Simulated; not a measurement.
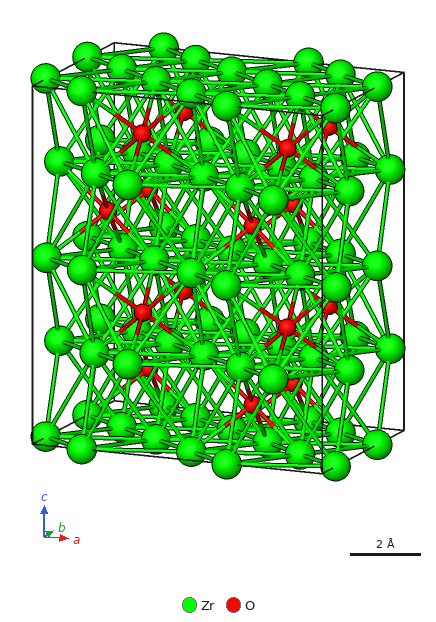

Figure 1. The structure as given in the input (ball-and-stick view of the cell of the calculation, seen slightly off an axis). Near neighbours in the crystal (not all of them lie inside the picture): Zr has 2 O at 2.25 to 2.27 Å and 12 Zr at 3.14 to 3.33 Å; Zr has 1 O at 2.28 Å and 12 Zr at 3.17 to 3.29 Å; O has 6 Zr at 2.25 to 2.28 Å.

# Run report: Zr16O5 (charge +1), single-point calculation (part 1 of 3)

Zr16O5 (defect cell, 63 atoms in the cell, total charge +1), computed with DFT PBE, scalar-relativistic, plane waves, PAW, spin-polarised.

The structure derives from an entry of the Crystallography Open Database.

## The input
```yaml
crystal:
  lattice:
    - [11.2344, 0.0, 0.0]
    - [-5.6172, 9.729276, 0.0]
    - [0.0, 0.0, 10.37]
  atoms:
    - { symbol: Zr, position: [0.1702483264, 0.0007541228, 0.0001321343] }
    - { symbol: Zr, position: [0.1711547035, 0.0015370629, 0.4998600161] }
    - { symbol: Zr, position: [0.166952919, 0.5003469037, 0.0005097012], spin: 0.2 }
    - { symbol: Zr, position: [0.1708445962, 0.5002484369, 0.5000527171] }
    - { symbol: Zr, position: [0.6708074461, -0.000315816, -0.0005172192] }
    - { symbol: Zr, position: [0.6694246858, -0.0014032781, 0.4987161988] }
    - { symbol: Zr, position: [0.6708751063, 0.4998666447, 6.61298e-05] }
    - { symbol: Zr, position: [0.6712941914, 0.4999615123, 0.4996537078] }
    - { symbol: Zr, position: [0.1675802399, 0.1669828733, 0.2484169813], spin: 0.2 }
    - { symbol: Zr, position: [0.1711562845, 0.1710547562, 0.749613154] }
    - { symbol: Zr, position: [0.1707750522, 0.6698479155, 0.249337455] }
    - { symbol: Zr, position: [0.1713803611, 0.669813782, 0.7493560285] }
    - { symbol: Zr, position: [0.670896997, 0.171016942, 0.2501227633] }
    - { symbol: Zr, position: [0.6690128884, 0.1702645144, 0.7509007511] }
    - { symbol: Zr, position: [0.6706047235, 0.6705731055, 0.2496379437] }
    - { symbol: Zr, position: [0.6708913748, 0.6706848558, 0.7498226345] }
    - { symbol: Zr, position: [-0.000865062, 0.1663123449, 0.0009192666], spin: 0.2 }
    - { symbol: Zr, position: [0.0003932467, 0.1716332391, 0.4996666679] }
    - { symbol: Zr, position: [0.0006132226, 0.6710721636, -3.22632e-05] }
    - { symbol: Zr, position: [0.0004407763, 0.6709563716, 0.4994198614] }
    - { symbol: Zr, position: [0.4999329531, 0.1715353334, -0.0003004113] }
    - { symbol: Zr, position: [0.5013535845, 0.1706547847, 0.4987307577] }
    - { symbol: Zr, position: [0.4990618055, 0.6687433585, 0.0004936449] }
    - { symbol: Zr, position: [0.4983437046, 0.6691744752, 0.5005201754] }
    - { symbol: Zr, position: [0.329392987, 0.0003286222, 0.2502211159] }
    - { symbol: Zr, position: [0.3297630298, -0.0009380999, 0.7510780133] }
    - { symbol: Zr, position: [0.332630964, 0.4999588685, 0.2490034971], spin: 0.2 }
    - { symbol: Zr, position: [0.3285822891, 0.499760023, 0.7495675615] }
    - { symbol: Zr, position: [0.8307237503, 0.0008872913, 0.2492423784] }
    - { symbol: Zr, position: [0.8307977868, 0.0015664362, 0.7494751524] }
    - { symbol: Zr, position: [0.8295091313, 0.4996543939, 0.2494944605] }
    - { symbol: Zr, position: [0.829567545, 0.499911689, 0.7498058487] }
    - { symbol: Zr, position: [0.3330532676, 0.3330324329, 0.0006203815], spin: 0.2 }
    - { symbol: Zr, position: [0.3286263875, 0.3288511862, 0.5001253076] }
    - { symbol: Zr, position: [0.3293263785, 0.8290871304, -0.0005701927] }
    - { symbol: Zr, position: [0.3299300686, 0.8311308638, 0.4986646257] }
    - { symbol: Zr, position: [0.8304119338, 0.3296485022, -1.93556e-05] }
    - { symbol: Zr, position: [0.8304219995, 0.3286550287, 0.5000263547] }
    - { symbol: Zr, position: [0.8289843127, 0.8291870282, -0.000132264] }
    - { symbol: Zr, position: [0.8292368596, 0.8292589102, 0.4994547813] }
    - { symbol: Zr, position: [-0.0007400204, 0.3329698313, 0.2484993927], spin: 0.2 }
    - { symbol: Zr, position: [0.0001606179, 0.3285966241, 0.7496060725] }
    - { symbol: Zr, position: [0.000546222, 0.8294194515, 0.2494563952] }
    - { symbol: Zr, position: [4.99302e-05, 0.8290862556, 0.7495781245] }
    - { symbol: Zr, position: [0.4993792437, 0.3301191609, 0.2496572352] }
    - { symbol: Zr, position: [0.4987772368, 0.3294667477, 0.7495271185] }
    - { symbol: Zr, position: [0.5004187338, 0.8286178168, 0.2503297436] }
    - { symbol: Zr, position: [0.5017181729, 0.8306612159, 0.7512779288] }
    - { symbol: O, position: [0.1665946423, 0.3332821929, 0.6247198187] }
    - { symbol: O, position: [0.167394784, 0.8337153596, 0.1246859206] }
    - { symbol: O, position: [0.1674149341, 0.8338379176, 0.6247213768] }
    - { symbol: O, position: [0.666529464, 0.3331430558, 0.1250145457] }
    - { symbol: O, position: [0.666669376, 0.3331133605, 0.6248999246] }
    - { symbol: O, position: [0.6665186623, 0.8333149483, 0.124784991] }
    - { symbol: O, position: [0.6667519069, 0.8334756262, 0.6248915173] }
    - { symbol: O, position: [0.3343338181, 0.1676986152, 0.3747964188] }
    - { symbol: O, position: [0.3325439219, 0.1659401259, 0.8749604143] }
    - { symbol: O, position: [0.3327667509, 0.6669369438, 0.3748394434] }
    - { symbol: O, position: [0.3344534514, 0.6667182707, 0.8750227445] }
    - { symbol: O, position: [0.8332175799, 0.1655143834, 0.3745916744] }
    - { symbol: O, position: [0.8331599713, 0.1673336735, 0.8747444389] }
    - { symbol: O, position: [0.8334831709, 0.6666769287, 0.3742416269] }
    - { symbol: O, position: [0.8335389004, 0.6665811584, 0.8751126184] }
magnetization:
  spin_polarized: true
total_charge: 1
basis:
  ecutwfc: 420
  fft_grid_basis: typed
kpoints:
  mp_grid: { grid: [3, 3, 1] }
hamiltonian:
  xc: pbe
  pseudopotentials: { kind: paw }
scf:
  occupations: { method: gaussian, width: 0.05 }
output:
  forces: true
  stress: false
  eigenvalues: true
  bader: true
  write_density: true
  volumetric_format: npy
  populations: true
```

Machine: 8 threads of Arm Neoverse N1, 98 GiB of memory available, shared host.

Launched with:
```bash
dft run input.yaml --threads 8 --pin off --max-ram 16384MiB --backend cpu --events-out ev --progress --plain --runs-dir out
```

## Log
```
Engine: dft, aarch64-unknown-linux-gnu
Pseudopotentials: kind: paw
Pseudopotential: Zr, paw, valence charge 12, recommended cutoff 420 eV (normal), Zr.paw
Pseudopotential: O, paw, valence charge 6, recommended cutoff 420 eV (normal), O.paw
Functional definition: PBE
  parameter kappa = 0.804
  parameter beta = 0.06672455060314922
  exchange = pbe_x(kappa = kappa, mu = beta*pi^2/3)
  correlation = pbe_c(beta = beta)
Crystal: 63 atoms, lattice volume = 1133.468 Å³
Basis set: ecut = 420 eV, 22217 PW (Γ), exchange–correlation on 160×160×144 points (8 copies of the dense FFT grid, shifted against one another)
Bands: 400, of which v1, the nominal top of the filled ones, is band 333 counted from 1 (332 counted from 0)
Symmetry: 1 space group operations
Space group: P1 (ITA 1), of the structure as read, at distance tolerance 1.0e-4 Å
Magnetic group: BNS 1.1 (UNI 1), of the structure as read, at distance tolerance 1.0e-4 Å
k-points: 5 of 9 (time reversal used)
Non-local potential: Zr, projectors of the file, l = 0: 3, l = 1: 2, l = 2: 2, l = 3: 2
Non-local potential: O, projectors of the file, l = 0: 2, l = 1: 2, l = 2: 1
PAW form: soft (Blöchl's): semilocal exchange-correlation on the pseudo side does not see the compensation charge
PAW one-centre angular grid: Zr, 590 points (default); XC on 64 Gauss nodes
PAW one-centre angular grid: O, 110 points (default); XC on 64 Gauss nodes
Initial density: superposition of atomic densities (chi_scale 0.1, normalization cell, long waves kept (reshape's long-wave potential 0.53 eV rms))
Starting moments: Σ|m| = 1.2 μB on 6 of 63 sites
Initial wavefunctions: pseudopotential atomic-orbital guess
Functional: x = pbe(κ = 0.804, μ = 0.2195149727645171), c = pbe(β = 0.06672455060314922)
SCF iter   1: F=—  HF=-209461.360618 eV  |F-HF|=—  |Δ(HF+E_count)|=         —  Δρ=7.33e-2 (↑7.29e-2 ↓7.33e-2)  dr2=5.06e2  dr2_m=2.36e-2  M=0.177 μB ∫|m|=0.311 μB  β_m=0.30  ethr=3.10e-3  ⟨swp⟩=6.7  Hψ=15571  notcnv=0  defer=82
Mixer restart at iter 1: flushing history
preconditioner: auto → Kerker (q_TF=auto, 2.496 Å⁻¹)  [metal: Δε(μ)=0.005 eV  Ē_g=5.249 eV  σ=0.050 eV  W_gap=0.05  n_scr=302 (ndim 8)  ℏωp=18.5 eV  f_vac=0.000  D(μ)=54.73/eV (n_scr^D=488)]
spin=Collinear: Kerker preconditioning applied to the charge; magnetization (m = ρ↑ − ρ↓) channel mixes plain (no charge-response kernel on spin).
SCF iter   2: F=—  HF=-209413.744055 eV  |F-HF|=—  |Δ(HF+E_count)|=    4.76e1  Δρ=2.41e-2 (↑2.34e-2 ↓2.41e-2)  dr2=1.64e2  dr2_m=1.22e-2  M=0.137 μB ∫|m|=0.294 μB  β_m=0.37  ethr=3.10e-3  ⟨swp⟩=3.2  Hψ=7536  notcnv=0  defer=535
SCF iter   3: F=—  HF=-209402.046362 eV  |F-HF|=—  |Δ(HF+E_count)|=    1.17e1  Δρ=1.29e-2 (↑1.26e-2 ↓1.29e-2)  dr2=4.78e1  dr2_m=3.49e-3  M=0.168 μB ∫|m|=0.238 μB  β_m=0.57  ethr=3.10e-3  ⟨swp⟩=2.0  Hψ=6089  notcnv=0  defer=561
SCF iter   4: F=—  HF=-209395.295950 eV  |F-HF|=—  |Δ(HF+E_count)|=    6.75e0  Δρ=5.33e-3 (↑5.33e-3 ↓5.26e-3)  dr2=4.08e0  dr2_m=7.60e-5  M=0.056 μB ∫|m|=0.091 μB  β_m=0.78  ethr=3.10e-3  ⟨swp⟩=2.0  Hψ=5871  notcnv=0  defer=568
SCF iter   5: F=—  HF=-209395.888895 eV  |F-HF|=—  |Δ(HF+E_count)|=   5.93e-1  Δρ=2.95e-3 (↑2.95e-3 ↓2.95e-3)  dr2=8.37e-1  dr2_m=1.95e-5  M=-0.000 μB ∫|m|=0.040 μB  β_m=0.76  ethr=6.13e-4  ⟨swp⟩=2.7  Hψ=5891  notcnv=0  defer=556
SCF iter   6: F=—  HF=-209395.726009 eV  |F-HF|=—  |Δ(HF+E_count)|=   1.63e-1  Δρ=1.45e-3 (↑1.45e-3 ↓1.45e-3)  dr2=3.03e-1  dr2_m=3.91e-6  M=-0.015 μB ∫|m|=0.019 μB  β_m=0.71  ethr=1.26e-4  ⟨swp⟩=2.0  Hψ=5524  notcnv=0  defer=556
SCF iter   7: F=—  HF=-209395.729705 eV  |F-HF|=—  |Δ(HF+E_count)|=   3.70e-3  Δρ=4.39e-4 (↑4.39e-4 ↓4.24e-4)  dr2=2.28e-2  dr2_m=3.91e-6  M=-0.013 μB ∫|m|=0.014 μB  β_m=0.79  ethr=4.56e-5  ⟨swp⟩=2.0  Hψ=5374  notcnv=0  defer=556
SCF iter   8: F=—  HF=-209395.734134 eV  |F-HF|=—  |Δ(HF+E_count)|=   4.43e-3  Δρ=1.28e-4 (↑1.28e-4 ↓1.27e-4)  dr2=8.00e-4  dr2_m=4.51e-7  M=-0.006 μB ∫|m|=0.006 μB  β_m=0.86  ethr=3.43e-6  ⟨swp⟩=2.0  Hψ=5856  notcnv=0  defer=556
SCF iter   9: F=—  HF=-209395.734111 eV  |F-HF|=—  |Δ(HF+E_count)|=   2.38e-5  Δρ=3.53e-5 (↑3.53e-5 ↓3.52e-5)  dr2=8.06e-5  dr2_m=2.81e-8  M=-0.003 μB ∫|m|=0.003 μB  β_m=0.89  ethr=1.20e-7  ⟨swp⟩=2.0  Hψ=5418  notcnv=0  defer=556
SCF iter  10: F=—  HF=-209395.734129 eV  |F-HF|=—  |Δ(HF+E_count)|=   1.87e-5  Δρ=1.08e-5 (↑1.08e-5 ↓1.07e-5)  dr2=7.27e-6  dr2_m=5.71e-9  M=-0.002 μB ∫|m|=0.002 μB  β_m=0.94  ethr=1.21e-8  ⟨swp⟩=2.0  Hψ=5390  notcnv=0  defer=556
SCF iter  11: F=—  HF=-209395.734129 eV  |F-HF|=—  |Δ(HF+E_count)|=   1.02e-7  Δρ=8.02e-6 (↑8.02e-6 ↓7.99e-6)  dr2=2.55e-6  dr2_m=1.94e-9  M=-0.001 μB ∫|m|=0.001 μB  β_m=0.80  ethr=1.09e-9  ⟨swp⟩=2.0  Hψ=5426  notcnv=0  defer=556
SCF iter  12: F=—  HF=-209395.734129 eV  |F-HF|=—  |Δ(HF+E_count)|=   4.28e-7  Δρ=1.83e-6 (↑1.83e-6 ↓1.80e-6)  dr2=1.93e-7  dr2_m=1.04e-9  M=-0.001 μB ∫|m|=0.001 μB  β_m=0.79  ethr=3.83e-10  ⟨swp⟩=2.0  Hψ=5499  notcnv=0  defer=556
SCF iter  13: F=—  HF=-209395.734129 eV  |F-HF|=—  |Δ(HF+E_count)|=   1.07e-8  Δρ=6.26e-7 (↑6.26e-7 ↓5.82e-7)  dr2=2.48e-8  dr2_m=4.45e-10  M=-0.000 μB ∫|m|=0.001 μB  β_m=0.81  ethr=2.90e-11  ⟨swp⟩=2.0  Hψ=5404  notcnv=0  defer=556
SCF iter  14: F=-209395.734129 eV  HF=-209395.734129 eV  |F-HF|=4.25e-9  |Δ(HF+E_count)|=    0.00e0  Δρ=2.75e-7 (↑2.02e-7 ↓2.75e-7)  dr2=5.57e-9  dr2_m=1.85e-10  M=-0.000 μB ∫|m|=0.000 μB  ethr=3.73e-12  ⟨swp⟩=14.1  Hψ=18108  notcnv=0
SCF 1 converged in 14 iterations: F = -209395.734129 eV  dr2 = 5.57e-9
  greatest PAW one-centre occupation: 0.996 electrons in one spin orbital (limit 2), on the Zr atom at site 26 (counted from 0), in its partial waves of l = 0
```

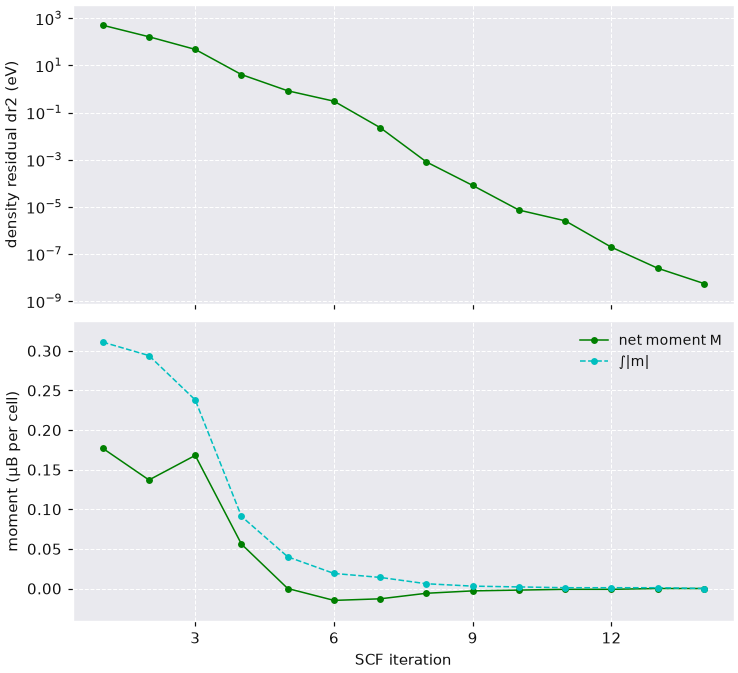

Figure 2. Convergence of the self-consistent field: density residual dr2 and magnetic moment against the SCF iteration. The residual falls at every step. The net moment goes from 0.2 to 0.0 μB per cell, and ∫|m| falls to zero.

```
WARN: the starting moments were not kept: the SCF closed with an absolute magnetisation of 3.8e-4 μB, where they sum to 1.2 μB in size (6 sites). That is at most 0.1 of that sum. Measured as dr2_m measures the in/out step, that magnetisation stands 8.4e-10 eV from none, at or under the dr2_threshold of 1.0e-7 eV: it is no larger than a step whose dr2_m would equal this threshold. The system may hold no moment; this SCF shows only that its start led to no more than that. To try another start: raise the starting moments (crystal.atoms[].spin, magnetization.per_species, magnetization.initial_magnetization, or on a non-collinear deck that types none of these the spinor_matrix: blocks that start its atoms; where the total moment is fixed, keep their sum and leave initial_magnetization as it is; typed ones take the place of any that the run laid by itself, positive ones on a crystal's lanthanoids without a Hubbard term where scf.initial_density.shell_occupations: [] is typed) or, if the notice of its spin-set hold's release reads "site moments contracting" or "site moments show no strong build", lengthen the hold (scf.mixing.spin_hold: { on: { confirm: 4 } }). Each may lead to a state that holds a moment. A second SCF, from the converged charge density, with the starting moments and any scf.initial_density.shell_occupations laid on it anew, would have followed, and was not run: the deck does not ask for one (magnetization.retry_lost_moments is false, the default). To let it run, set magnetization.retry_lost_moments: true and run the deck again, where that key's refused combinations let it; where memory then withholds it, that run's warning says so.
SCF converged after 14 iterations
Magnetization: -0.0003 μB (332.4998 up, 332.5002 down)
Absolute magnetization: 0.0004 μB (∫|ρ↑−ρ↓|, with the PAW one-centre terms)
Spin contamination: 0.0000 ħ² per cell (⟨S²⟩ above its minimum at these occupations)
Per-site moments (μB) at R_I (Å): [(-1.5301533129418632e-6, 0.9287704759251331), (-1.3453425311178175e-6, 0.9320322451948895), (-6.583860699011478e-6, 0.9416139607662988), (-3.305046371003936e-6, 0.9311355806677967), (-9.03391654848179e-7, 0.931012152163515), (-7.060316471441254e-7, 0.931407348162238), (-2.458920909258916e-7, 0.9313821570339986), (-1.4184366122148123e-6, 0.9320784503621257), (-6.7322068628219695e-6, 0.941737942279081), (-3.3826212880150837e-6, 0.9301304876318406), (-1.6684132932327696e-6, 0.9284763207295029), (-1.4397542794786187e-6, 0.9333339330527539), (-9.845365686342775e-7, 0.9308628809281244), (-6.916680843111922e-7, 0.9318522162015695), (-3.209337722420748e-7, 0.9315522278702082), (-1.479792661526698e-6, 0.9325002048663243), (-6.567091122222312e-6, 0.9415817543522276), (-3.3518149703693963e-6, 0.9292837998996536), (-2.097501303654305e-7, 0.9314157921192068), (-1.4691458836451235e-6, 0.9329548630249068), (-9.214884403677803e-7, 0.9306349057277649), (-7.18321849578829e-7, 0.9317879604778805), (-1.5212643920400769e-6, 0.9289235438968191), (-1.339620520305723e-6, 0.9327129548270235), (-1.0322502907777003e-6, 0.9318401577301832), (-7.365637762601114e-7, 0.931871782836546), (-6.510343308483589e-6, 0.9423570312860502), (-3.138820197432571e-6, 0.9299395553738421), (-1.4623933839803966e-6, 0.927825843487), (-1.2266267077481641e-6, 0.9321896780867991), (-1.196082686942065e-7, 0.9309179994333816), (-1.3298924304771574e-6, 0.9323752970227855), (-6.527613415748325e-6, 0.9416532459922254), (-3.12996093891706e-6, 0.9293683797115803), (-9.898820676602451e-7, 0.9310038701083633), (-7.582282042561046e-7, 0.9314322983700148), (-1.4196906274215058e-6, 0.9287259142603196), (-1.2750066445584995e-6, 0.9324350418538526), (-1.0769402575517591e-7, 0.9312094261665094), (-1.3929794936620902e-6, 0.9326105061758722), (-6.6024786888140305e-6, 0.9423878117984835), (-3.1606252106396205e-6, 0.9295131584095184), (-2.0490214618218878e-7, 0.9315107123575056), (-1.4304569575005805e-6, 0.9326368248836691), (-1.530755186708785e-6, 0.9286479600837948), (-1.2713006846583754e-6, 0.933722146747126), (-9.002086391166308e-7, 0.9298499928228845), (-6.375287304001221e-7, 0.9313406917166136), (-9.786452329958738e-7, 0.9292837998996536), (7.819638746855064e-8, 0.9310038701083633), (2.559869196419222e-7, 0.9314322983700148), (7.173711006423369e-8, 0.9306349057277649), (2.4961440457138197e-7, 0.9317879604778805), (6.713943515299851e-8, 0.9298499928228845), (2.439250672658192e-7, 0.9313406917166136), (2.781825413702239e-7, 0.9286479600837948), (2.8061298891742976e-7, 0.9287704759251331), (2.7519627760016877e-7, 0.9284763207295029), (2.652641029573916e-7, 0.9289235438968191), (2.7434710056270837e-7, 0.927825843487), (2.583324223711672e-7, 0.9287259142603196), (5.086450737090524e-8, 0.9315522278702082), (5.2912644498317905e-8, 0.9318983956194656)]
Free energy (F): -209395.734129 eV
Harris-Foulkes:  -209395.734129 eV  (|F-HF|=4.25e-9)
Internal energy: -209395.672809 eV  (E = F + TS)
E sigma→0 (E₀):  -209395.703469 eV
Entropy (-TS):   -0.061320 eV (-0.973 meV/atom)
Fermi energy:    14.804658 eV
--- Per-component energies (eV) ---
  E_band       = -3953.161396
  E_kinetic    = 18659.698352
  E_local      = -34635.700255  (includes V_loc(G=0)·N_el)
  E_nonlocal   = 4543.503773
  E_hartree    = 11235.607026
  E_xc         = -8885.792597
  E_vxc        = -10605.038452  (∫ρ·V_xc dr)
  E_paw        = -144159.104587  (= ΣΔE_a)
  E_vpaw       = -4386.874627  (= ΣTr[D̂ρ^β])
  E_aug_tail   = 0.037724  (compensation charges beyond the density's cutoff)
  E_ewald      = -56153.922244
  E_smearing   = -0.061320  (= −TS)
  E_closure    = 0.000000  (closes the sum)
  E_deformation_potential = 23.152831  (in the stress; not in F)
  Σ components = -209395.734129   (vs F -209395.734129, Δ=0.00e0)
```

Time and hardware: the run behind this (63 atoms in its input) took 12 min of wall time on 8 threads of Arm Neoverse N1. The machine was shared with other jobs. The program was a development build.
